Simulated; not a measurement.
# Single-point calculation of SnH4Se

System: SnH4Se.
Method: RKS CAM-B3LYP-D4/def2-TZVPP.

The geometry comes from this level: PBE0-D4/def2-TZVP.

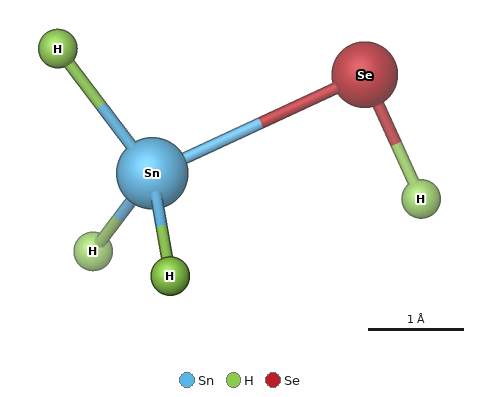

Fig. 1: The structure as given in the input (ball-and-stick view, seen at a tilt). Sticks mark near contacts. Bond lengths as drawn: H–Se 1.47 Å, H–Sn 1.70 to 1.71 Å and Se–Sn 2.53 Å.

Key numbers

- outcome: converged
- total energy: −71249.4901 eV
- mean-field energy: −71249.3907 eV
- dispersion energy: −0.0994 eV
- SCF solution under orbital rotations: stable
- hardware: 4 threads of Intel Xeon, 31 GiB of memory available, shared host
- wall time: 0.85 s (CPU time 2.9 s)
- peak memory: 0.45 GiB

Input file
```yaml
crystal:
  periodic: [false, false, false]
  atoms:
    - {symbol: Sn, position_ang: [-0.526633, -0.555277, -1.064987]}
    - {symbol: H, position_ang: [-0.789944, -1.857158, -2.134258]}
    - {symbol: H, position_ang: [-1.751827, -0.512973, 0.120217]}
    - {symbol: H, position_ang: [-0.436424, 0.921320, -1.906517]}
    - {symbol: Se, position_ang: [1.732959, -0.810174, 0.051136]}
    - {symbol: H, position_ang: [1.355670, -2.094497, 0.655784]}
basis:
  gaussian: {orbitals: def2-TZVPP}
hamiltonian: {xc: {name: CAM-B3LYP}, dispersion: d4}
```

Run as:
```bash
dft run in.yaml --threads 4 --pin off --events-out ev --progress --plain --max-ram 9574MiB
```

Log
```
Functional definition: CAM-B3LYP
  name "CAM-B3LYP"
  cite "Yanai, Tew & Handy, Chem. Phys. Lett. 393, 51 (2004) doi:10.1016/j.cplett.2004.06.011"
  cite "Iikura, Tsuneda, Yanai & Hirao, J. Chem. Phys. 115, 3540 (2001) doi:10.1063/1.1383587"
  cite "Becke, Phys. Rev. A 38, 3098 (1988) doi:10.1103/PhysRevA.38.3098"
  cite "Lee, Yang & Parr, Phys. Rev. B 37, 785 (1988) doi:10.1103/PhysRevB.37.785"
  cite "Vosko, Wilk & Nusair, Can. J. Phys. 58, 1200 (1980) doi:10.1139/p80-159"
  parameter alpha = 0.19
  parameter beta = 0.46
  parameter omega = 0.33/bohr
  parameter ac = 0.81
  # Exact exchange under (alpha + beta erf(omega r))/r, Becke's under what is left of 1/r.
  exchange = (1 - alpha - beta)*b88_x + beta*b88_x_sr(omega) + alpha*exact_x + beta*exact_x_lr(omega)
  correlation = (1 - ac)*vwn5_c + ac*lyp_c
1077 factors; their error is unknown
235 factors; integrals over basis functions are off by at most 2.3e-5 eV
mean field evaluation 1: about -71248.6082 eV, gradient 1.3e1 eV
mean field evaluation 2: about -71248.8495 eV, gradient 9.1e0 eV
mean field evaluation 4: about -71249.0249 eV, gradient 4.3e-1 eV
mean field evaluation 8: about -71249.3904 eV, gradient 3.9e-1 eV
mean field evaluation 16: about -71249.3906 eV, gradient 3.0e-5 eV
mean field -71249.39057420 eV, -2618.3668090303 hartree, gradient 3.0e-5 eV, S^2 0.000000; 0 other end points of the search recorded, 0 dependent functions left out
reference -71249.39070093 eV, -2618.3668136877 hartree; 30, 30 occupied and 124, 124 virtual orbitals, 1077 factors
Total energy: -71249.49012413 eV, -2618.3704674230 hartree
```
